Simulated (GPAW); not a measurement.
Two runs on SnO (Romarchite).

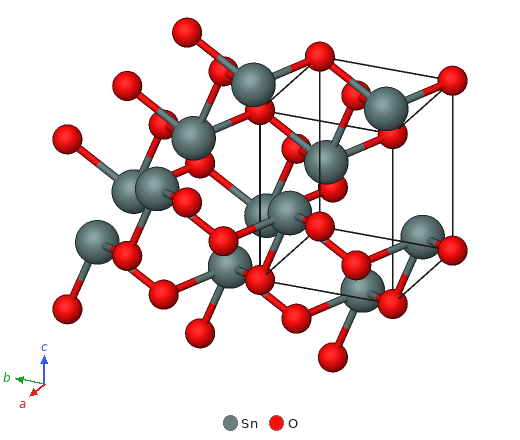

The structure (tin teal, oxygen red). 2×2×1 cells are drawn. Some periodic images of atoms are drawn too.

It takes space group P4/nmm (No. 129, tetragonal). The conventional cell has a = 3.799 Å, b = 3.799 Å, c = 4.841 Å, α = 90.00°, β = 90.00°, γ = 90.00°. Sn has 4 O at 2.22 Å nearest. Nearest to O lie 4 Sn at 2.22 Å. Farther neighbours and most contacts between anions are not listed.

```
Sn O
1.0
     3.79860    0.00000    0.00000
     0.00000    3.79860    0.00000
     0.00000    0.00000    4.84080
Sn O
2 2
Direct
  0.50000 0.00000 0.23690
  0.00000 0.50000 0.76310
  0.00000 0.00000 0.00000
  0.50000 0.50000 0.00000
```

The cell and positions come from the Crystallography Open Database and are kept as given unless a step says otherwise.

The first (GPAW, one-shot HSE06 on LDA, PAW, 4×4×4 mesh, static) moved the gap on the mesh from 0.15 eV to 0.57 eV.

What gap does the second give (GPAW, G0W0 on LDA, PAW, 4×4×4 mesh, 291 bands, screening to 150 eV, Godby-Needs plasmon pole)?

0.28 eV, that is −0.29 eV from the first. The hybrid holds a fixed share of exchange, while G0W0 computes the screening of this system.

These stock PAW sets were not made for GW.

In the G0W0 run levels were corrected at 2 k points alone, so a gap called «on the mesh» is the least over those, and an edge elsewhere would be missed.

Wall times in the study that this comes from, which may hold more runs than are used here (GPAW, SnO, 4 atoms, cutoff 600 eV), all on 8 MPI ranks of Intel Xeon Platinum 8259CL at 2.50GHz (Skylake/Cascade Lake), shared host:

| run | level | k-mesh | bands | screening cutoff | frequencies | wall time |
| --- | --- | --- | --- | --- | --- | --- |
| SCF | LDA | 6×6×6 | – | – | – | 12 s |
| states at fixed density | LDA | 4×4×4 | 636 | – | – | 48 s |
| G0W0 | LDA | 4×4×4 | 291 | 150 eV | plasmon pole | 5 min |
| hybrid levels | HSE06 on LDA | 4×4×4 | – | – | – | 5.7 s |

Each time is that of one step. Some steps read the files of earlier runs, which need not all be listed here.

[Paths, hosts, dates, memory and timing lines, banners, echoed tables and standing remarks are left out of the program output.]

[Logs are printed without paths, hosts, clocks, repeated set-up lines and the standing remarks that a program may print on its own settings, such as how far it seeks lower states.]

[Runs of the session that timed out or met a known fault of the program may be left out.]

[Hosts, paths, dates, database ids (printed as entryN), source tags and the programs' standing remarks are cut or masked in the printed files.]
